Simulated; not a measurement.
**C₆H₇B: one molecule under many settings**

How do the results and run time of C₆H₇B respond when the settings are drawn wide?

Program: an electronic-structure code, Gaussian basis. Level of theory: the settings change from run to run. These are calculated values, not measurements.

## (1) The molecule

The structure was relaxed beforehand with PBE0-D4 in a triple-zeta def2 set.

14 atoms, charge 0, spin multiplicity 1.

Atoms are counted from 1 here; the program's logs count them from 0.

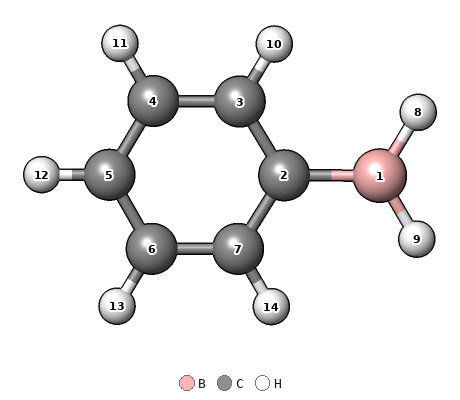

The geometry (boron pink, carbon grey, hydrogen white); atoms are numbered from 1 in the order of the file.

## (2) revPBE/STO-3G

Set apart from the defaults: density fitting with cc-pVTZ-jkfit.

File in.yaml:

```yaml
crystal:
  periodic: [false, false, false]
  atoms:
    - {symbol: B, position_ang: [-0.426947, -1.863247, 1.463884]}
    - {symbol: C, position_ang: [-0.155809, -0.677614, 0.532641]}
    - {symbol: C, position_ang: [-0.017492, -0.859808, -0.851922]}
    - {symbol: C, position_ang: [0.227653, 0.208442, -1.696292]}
    - {symbol: C, position_ang: [0.340393, 1.488559, -1.168743]}
    - {symbol: C, position_ang: [0.208401, 1.700513, 0.197771]}
    - {symbol: C, position_ang: [-0.036996, 0.627119, 1.035522]}
    - {symbol: H, position_ang: [-0.524325, -2.970929, 1.018464]}
    - {symbol: H, position_ang: [-0.543189, -1.690305, 2.643470]}
    - {symbol: H, position_ang: [-0.106082, -1.861436, -1.259545]}
    - {symbol: H, position_ang: [0.331810, 0.051133, -2.763784]}
    - {symbol: H, position_ang: [0.532793, 2.327998, -1.828100]}
    - {symbol: H, position_ang: [0.297781, 2.702442, 0.601849]}
    - {symbol: H, position_ang: [-0.140989, 0.788031, 2.103488]}
basis:
  gaussian: {orbitals: STO-3G, fitting: {mean_field: cc-pVTZ-jkfit}}
hamiltonian: {xc: {name: revPBE}}
output: {forces: true}
```

On the command line:

```sh
$ dft run in.yaml --threads 4 --pin off --events-out ev --progress --plain --max-ram 11315MiB
```

What it wrote, cut to the lines that bear on the results:

```text
Functional definition: revPBE
  name "revPBE"
  cite "Zhang & Yang, Phys. Rev. Lett. 80, 890 (1998) doi:10.1103/PhysRevLett.80.890"
  cite "Perdew, Burke & Ernzerhof, Phys. Rev. Lett. 77, 3865 (1996) doi:10.1103/PhysRevLett.77.3865"
[...]
763 factors; integrals over basis functions are off by at most 8.0e-4 eV
[...]
mean field -6925.14253680 eV, -254.4942941973 hartree, gradient 7.7e-5 eV, S^2 0.000000; 0 other end points of the search recorded, 0 dependent functions left out
[...]
reference -6925.14256937 eV, -254.4942953940 hartree; 24, 24 occupied and 18, 18 virtual orbitals, 763 factors
Total energy: -6925.14256937 eV, -254.4942953940 hartree
Atom 0 at    -0.426947    -1.863247     1.463884 Å, force    -0.157132    -0.687119     0.539611 eV/Å
Atom 1 at    -0.155809    -0.677614     0.532641 Å, force    -0.269248    -1.178182     0.925480 eV/Å
Atom 2 at    -0.017492    -0.859808    -0.851922 Å, force    -0.060777    -0.715164    -0.314678 eV/Å
Atom 3 at     0.227653     0.208442    -1.696292 Å, force     0.083779    -0.119260    -0.849521 eV/Å
Atom 4 at     0.340393     1.488559    -1.168743 Å, force     0.156817     0.683843    -0.537582 eV/Å
Atom 5 at     0.208401     1.700513     0.197771 Å, force     0.072079     0.798829     0.315665 eV/Å
Atom 6 at    -0.036996     0.627119     1.035522 Å, force    -0.072214     0.138246     0.767943 eV/Å
Atom 7 at    -0.524325    -2.970929     1.018464 Å, force     0.029864     0.382165     0.181634 eV/Å
Atom 8 at    -0.543189    -1.690305     2.643470 Å, force     0.037363    -0.086908    -0.413554 eV/Å
Atom 9 at    -0.106082    -1.861436    -1.259545 Å, force    -0.068614    -0.832473    -0.382096 eV/Å
Atom 10 at     0.331810     0.051133    -2.763784 Å, force     0.089054    -0.119934    -0.893686 eV/Å
Atom 11 at     0.532793     2.327998    -1.828100 Å, force     0.164434     0.718609    -0.564227 eV/Å
Atom 12 at     0.297781     2.702442     0.601849 Å, force     0.076218     0.841661     0.327037 eV/Å
Atom 13 at    -0.140989     0.788031     2.103488 Å, force    -0.081626     0.175688     0.897974 eV/Å
Dipole moment:     0.061142     0.267055    -0.209754 e Å
```

Run time: 0.6 s. Hardware: 4 threads of Arm Neoverse V2, shared host.

Largest force 1.522 eV/Å, dipole 1.66 D.

## (3) wB97X/def2-mTZVP

Options: charge -1, multiplicity 2, coordinates scaled by 1.25, high accuracy.

File in.yaml:

```yaml
crystal:
  periodic: [false, false, false]
  atoms:
    - {symbol: B, position_ang: [-0.533683, -2.329058, 1.829855]}
    - {symbol: C, position_ang: [-0.194761, -0.847017, 0.665801]}
    - {symbol: C, position_ang: [-0.021864, -1.074761, -1.064903]}
    - {symbol: C, position_ang: [0.284566, 0.260553, -2.120365]}
    - {symbol: C, position_ang: [0.425491, 1.860699, -1.460929]}
    - {symbol: C, position_ang: [0.260501, 2.125641, 0.247213]}
    - {symbol: C, position_ang: [-0.046245, 0.783899, 1.294402]}
    - {symbol: H, position_ang: [-0.655407, -3.713661, 1.273081]}
    - {symbol: H, position_ang: [-0.678987, -2.112882, 3.304337]}
    - {symbol: H, position_ang: [-0.132602, -2.326794, -1.574431]}
    - {symbol: H, position_ang: [0.414763, 0.063917, -3.454730]}
    - {symbol: H, position_ang: [0.665992, 2.909998, -2.285125]}
    - {symbol: H, position_ang: [0.372226, 3.378053, 0.752311]}
    - {symbol: H, position_ang: [-0.176236, 0.985038, 2.629360]}
basis:
  gaussian: {orbitals: def2-mTZVP}
total_charge: -1
magnetization: {spin_polarized: true, initial_magnetization: 1}
hamiltonian: {xc: {name: wB97X}}
accuracy: high
output: {forces: true}
```

Launched as before.

What it wrote, cut to the lines that bear on the results:

```text
Functional definition: wB97X
  name "wB97X"
  cite "Chai & Head-Gordon, J. Chem. Phys. 128, 084106 (2008) doi:10.1063/1.2834918"
  cite "Becke, J. Chem. Phys. 107, 8554 (1997) doi:10.1063/1.475007"
[...]
  # The coefficients of nought are those of the uniform gas.
[...]
      + exact_x_lr(omega)
[...]
      + integral(e_c_pw_opposite_spin*poly(b97_u_opposite, 1, cos1, cos2, cos3, cos4))
3471 factors; integrals over basis functions are off by at most 4.1e-8 eV
643 factors; integrals over basis functions are off by at most 2.5e-9 eV
[...]
mean field -6995.62286365 eV, -257.0843984355 hartree, gradient 8.6e-8 eV, S^2 1.377025; 4 other end points of the search recorded, 0 dependent functions left out
[...]
reference -6995.62285968 eV, -257.0843982898 hartree; 25, 24 occupied and 129, 130 virtual orbitals, 3471 factors
Total energy: -6995.62285968 eV, -257.0843982898 hartree
[...]
Atom 4 at     0.425491     1.860699    -1.460929 Å, force    -0.313773    -1.370950     1.076510 eV/Å
Atom 5 at     0.260501     2.125641     0.247213 Å, force    -0.269670    -2.315201    -0.397899 eV/Å
Atom 6 at    -0.046245     0.783899     1.294402 Å, force     0.349601     0.587126    -2.284536 eV/Å
Atom 7 at    -0.655407    -3.713661     1.273081 Å, force     0.296773     3.230085     1.186305 eV/Å
Atom 8 at    -0.678987    -2.112882     3.304337 Å, force     0.350977    -0.394802    -3.413198 eV/Å
Atom 9 at    -0.132602    -2.326794    -1.574431 Å, force     0.399298     4.458554     1.771330 eV/Å
Atom 10 at     0.414763     0.063917    -3.454730 Å, force    -0.446214     0.760757     4.674849 eV/Å
Atom 11 at     0.665992     2.909998    -2.285125 Å, force    -0.846601    -3.693403     2.901165 eV/Å
Atom 12 at     0.372226     3.378053     0.752311 Å, force    -0.381006    -4.370809    -1.839252 eV/Å
Atom 13 at    -0.176236     0.985038     2.629360 Å, force     0.467533    -0.674386    -4.743667 eV/Å
Dipole moment:     0.253755     1.108389    -0.870566 e Å
```

Wall time 73 s (4 threads of Arm Neoverse V2, shared host); peak memory 1.8 GiB.

Largest force 4.814 eV/Å, ⟨S²⟩ 1.377. The spin excess of 0.63 shows a contaminated determinant.

## (4) B97M-V/cc-pVTZ-DK

Set apart from the defaults: atoms shaken by 0.03 Å, the search for lower states set to full.

File in.yaml:

```yaml
crystal:
  periodic: [false, false, false]
  atoms:
    - {symbol: B, position_ang: [-0.464506, -1.882308, 1.471743]}
    - {symbol: C, position_ang: [-0.231738, -0.641727, 0.598432]}
    - {symbol: C, position_ang: [0.002924, -0.851142, -0.933625]}
    - {symbol: C, position_ang: [0.181469, 0.234758, -1.704975]}
    - {symbol: C, position_ang: [0.308762, 1.522590, -1.207668]}
    - {symbol: C, position_ang: [0.213035, 1.697661, 0.215316]}
    - {symbol: C, position_ang: [-0.008074, 0.657619, 1.040051]}
    - {symbol: H, position_ang: [-0.519064, -2.977759, 1.019026]}
    - {symbol: H, position_ang: [-0.500284, -1.625116, 2.658368]}
    - {symbol: H, position_ang: [-0.137067, -1.877600, -1.263290]}
    - {symbol: H, position_ang: [0.351225, 0.015114, -2.735445]}
    - {symbol: H, position_ang: [0.538600, 2.302160, -1.863478]}
    - {symbol: H, position_ang: [0.324299, 2.708980, 0.546108]}
    - {symbol: H, position_ang: [-0.147638, 0.816905, 2.086637]}
basis:
  gaussian: {orbitals: cc-pVTZ-DK}
hamiltonian: {xc: {name: B97M-V}}
scf: {lower_state_search: full}
```

Launched as before.

What it wrote, cut to the lines that bear on the results:

```text
Functional definition: B97M-V
  name "B97M-V"
  cite "Mardirossian & Head-Gordon, J. Chem. Phys. 142, 074111 (2015) doi:10.1063/1.4907719"
  cite "Becke, J. Chem. Phys. 107, 8554 (1997) doi:10.1063/1.475007"
  cite "Vydrov & Van Voorhis, J. Chem. Phys. 133, 244103 (2010) doi:10.1063/1.3521275"
  # Of w^i u^j: cxij and so on, Table III.
[...]
  gx(w, u) = cx00 + cx01*u + cx02*u^2 + (cx10 + cx11*u)*w
  gss(w, u) = css00 + css02*u^2 + css10*w + (css32*w^3 + css42*w^4)*u^2
  gos(w, u) = cos00 + cos01*u + cos03*u^3 + cos10*w + cos32*w^3*u^2
[...]
      + integral(e_c_pw_mod_opposite_spin*gos(b97_w_opposite, b97_u_opposite)) + vv10(b, c)
1623 factors; their error is unknown
[...]
mean field -7016.79989588 eV, -257.8626400159 hartree, gradient 2.1e-5 eV, S^2 0.000000; 0 other end points of the search recorded, 0 dependent functions left out
reference -7016.79996289 eV, -257.8626424782 hartree; 24, 24 occupied and 284, 284 virtual orbitals, 1623 factors
Total energy: -7016.79996289 eV, -257.8626424782 hartree
Relativity: scalar
```

Wall time 16 s (4 threads of Arm Neoverse V2, shared host).

## (5) B3LYP/ANO-RCC-VTZP

Set apart from the defaults: charge +1, multiplicity 2, high accuracy, the search for lower states set to off.

File in.yaml:

```yaml
crystal:
  periodic: [false, false, false]
  atoms:
    - {symbol: B, position_ang: [-0.426947, -1.863247, 1.463884]}
    - {symbol: C, position_ang: [-0.155809, -0.677614, 0.532641]}
    - {symbol: C, position_ang: [-0.017492, -0.859808, -0.851922]}
    - {symbol: C, position_ang: [0.227653, 0.208442, -1.696292]}
    - {symbol: C, position_ang: [0.340393, 1.488559, -1.168743]}
    - {symbol: C, position_ang: [0.208401, 1.700513, 0.197771]}
    - {symbol: C, position_ang: [-0.036996, 0.627119, 1.035522]}
    - {symbol: H, position_ang: [-0.524325, -2.970929, 1.018464]}
    - {symbol: H, position_ang: [-0.543189, -1.690305, 2.643470]}
    - {symbol: H, position_ang: [-0.106082, -1.861436, -1.259545]}
    - {symbol: H, position_ang: [0.331810, 0.051133, -2.763784]}
    - {symbol: H, position_ang: [0.532793, 2.327998, -1.828100]}
    - {symbol: H, position_ang: [0.297781, 2.702442, 0.601849]}
    - {symbol: H, position_ang: [-0.140989, 0.788031, 2.103488]}
basis:
  gaussian: {orbitals: ANO-RCC-VTZP}
total_charge: 1
magnetization: {spin_polarized: true, initial_magnetization: 1}
hamiltonian: {xc: {name: B3LYP}}
accuracy: high
scf: {lower_state_search: off}
output: {forces: true}
```

Launched as before.

What it wrote, cut to the lines that bear on the results:

```text
Functional definition: B3LYP
  name "B3LYP"
  cite "Stephens, Devlin, Chabalowski & Frisch, J. Phys. Chem. 98, 11623 (1994) doi:10.1021/j100096a001"
  cite "Becke, Phys. Rev. A 38, 3098 (1988) doi:10.1103/PhysRevA.38.3098"
  cite "Lee, Yang & Parr, Phys. Rev. B 37, 785 (1988) doi:10.1103/PhysRevB.37.785"
  cite "Vosko, Wilk & Nusair, Can. J. Phys. 58, 1200 (1980) doi:10.1139/p80-159"
[...]
5927 factors; integrals over basis functions are off by at most 3.2e-9 eV
[...]
mean field -7008.23137930 eV, -257.5477528393 hartree, gradient 9.6e-8 eV, S^2 0.766160; 0 other end points of the search recorded, 0 dependent functions left out
[...]
reference -7008.23143418 eV, -257.5477548562 hartree; 24, 23 occupied and 284, 285 virtual orbitals, 5927 factors
Total energy: -7008.23143418 eV, -257.5477548562 hartree
Relativity: scalar
[...]
Atom 6 at    -0.036996     0.627119     1.035522 Å, force    -0.436131    -2.073399     1.294200 eV/Å
Atom 7 at    -0.524325    -2.970929     1.018464 Å, force     0.038518     0.317808     0.036018 eV/Å
Atom 8 at    -0.543189    -1.690305     2.643470 Å, force     0.043022     0.039724    -0.316856 eV/Å
Atom 9 at    -0.106082    -1.861436    -1.259545 Å, force     0.005384     0.068119     0.034562 eV/Å
Atom 10 at     0.331810     0.051133    -2.763784 Å, force    -0.003093     0.030408     0.061761 eV/Å
Atom 11 at     0.532793     2.327998    -1.828100 Å, force    -0.027249    -0.117775     0.092710 eV/Å
Atom 12 at     0.297781     2.702442     0.601849 Å, force    -0.002239    -0.052926    -0.043878 eV/Å
Atom 13 at    -0.140989     0.788031     2.103488 Å, force     0.006359    -0.017726    -0.074158 eV/Å
Dipole moment:     0.091105     0.397946    -0.312564 e Å
Checks for a lower state left out: stability, starts, cluster_reference, orbital_swaps, neighbouring_geometries, increment
```

It took 7.2 min on 4 threads of Arm Neoverse V2, shared host; peak memory 4.2 GiB.

Largest force 2.483 eV/Å, ⟨S²⟩ 0.766.

(Continued in part 2 of 2.)
